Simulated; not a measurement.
# Formation energy of H_i in GaP

An H interstitial, placed behind a P atom, on its antibonding side (H_i) in GaP (F4̄3m), in a supercell of 54 atoms. The energies are r²SCAN results of an electronic-structure code. Formation energies are given with chemical potentials of the pure elements. Each straight piece belongs to one charge state, whose charge is the slope; dots mark the transition levels.

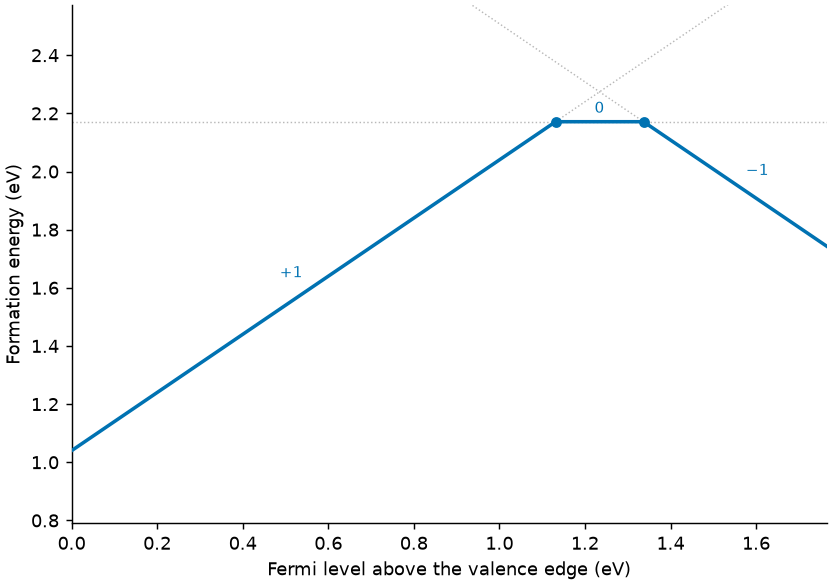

From the valence edge to the conduction edge the lowest charge state goes +1 → 0 → −1. The transition levels are ε(+1/0) = 1.13 eV and ε(0/−1) = 1.34 eV, counted from the valence edge.

Charge states from +1 to −1 were run. Only this site was run; in some charge states another one may be lower. The corrections for finite cell size reach 0.17 eV. The gap is 1.76 eV in r²SCAN, as a rule still less than the measured one. The chemical potential of H is that of the pure element; where a compound with the host's elements holds it more firmly, the true limit is lower, which raises all these energies alike and leaves the levels alone.

Values given without a source come from calculations.

Measured cost of this study's runs, whether or not they are used above, all on 4 threads of Arm Neoverse V2, shared host:

| run | level | formula | atoms | charge | k-mesh | cutoff | runs | wall time |
| --- | --- | --- | --- | --- | --- | --- | --- | --- |
| relaxation of atoms | r2SCAN | Ga27P27H | 55 | -1 | 2×2×2 | 500 eV | 1 | 8.6 min |
| relaxation of atoms | r2SCAN, spin-polarised | Ga27P27H | 55 | 0 | 2×2×2 | 500 eV | 1 | 18 min |
| relaxation of atoms | r2SCAN | Ga27P27H | 55 | +1 | 2×2×2 | 500 eV | 1 | 15 min |
| relaxation of atoms | r2SCAN, spin-polarised | Ga27P27H | 55 | -1 | 2×2×2 | 500 eV | 1 | 23 min |
| relaxation of atoms | r2SCAN | GaP | 2 | 0 | 6×6×6 | 500 eV | 1 | 1.9 s |
| SCF, from a saved state | r2SCAN | Ga27P27H | 55 | -1 | 2×2×2 | 500 eV | 1 | 79 s |
| SCF, from a saved state | r2SCAN, spin-polarised | Ga27P27H | 55 | 0 | 2×2×2 | 500 eV | 3 | 5.1 to 5.5 min each |
| SCF and fields at the nuclei, from a saved state | r2SCAN, spin-polarised | Ga27P27H | 55 | 0 | 2×2×2 | 500 eV | 1 | 3.1 min |
| SCF, from a saved state | r2SCAN | Ga27P27H | 55 | +1 | 2×2×2 | 500 eV | 1 | 80 s |
| SCF and fields at the nuclei, from a saved state | r2SCAN, spin-polarised | Ga27P27H | 55 | -1 | 2×2×2 | 500 eV | 1 | 2.5 min |
| SCF and bands | r2SCAN | GaP | 2 | 0 | 6×6×6 | 500 eV | 1 | 3.5 s |
| place-levels (post-processing) | r2SCAN | Ga27P27H | 55 | 0 | – | – | 1 | 0.38 s |

Each time is that of one step. Some steps read the files of earlier runs, which need not all be listed here.
